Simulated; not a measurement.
# Pb: Eliashberg function

Lead (Pb) in the cubic space group Fm3̄m; a = 4.880 Å. Computed with LDA: phonons by linear response on 4 × 4 × 4 wavevectors.

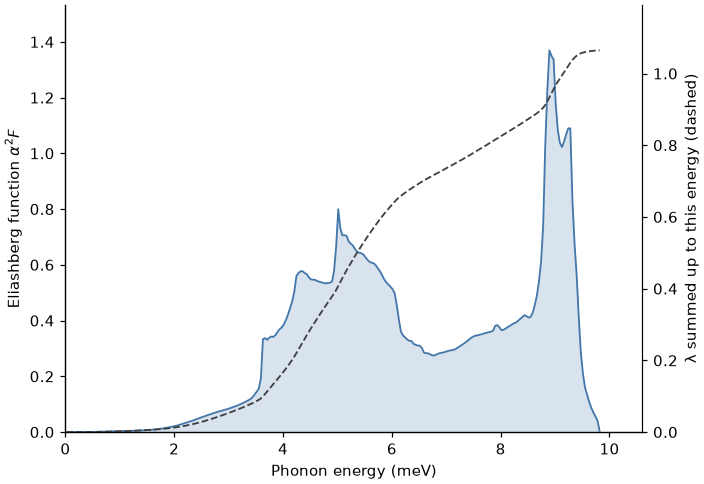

α²F counts the phonons at each energy, weighted by how strongly they scatter electrons at the Fermi level; λ is twice the integral of α²F(ω)/ω. The dashed line ends at λ = 1.06. Half of it comes from phonons under 5.5 meV, although α²F peaks at 8.9 meV: each phonon counts with one over its energy. The logarithmic mean of the phonon energies, weighted by the coupling, is 5.6 meV. With μ* = 0.1 for the Coulomb repulsion the Allen–Dynes formula turns these numbers into a superconducting transition near 5.2 K, an estimate that depends strongly on λ and μ*. The measured transition lies at 7.2 K.

Spin–orbit coupling is left out; with Pb in the crystal it can change these values noticeably.

Run time: 7.3 min on 4 threads of Arm Neoverse V2, shared host (DFPT phonons and electron-phonon coupling, LDA, Pb, 1 atom, k-mesh 16×16×16, cutoff 761.9 eV, q-mesh 4×4×4).
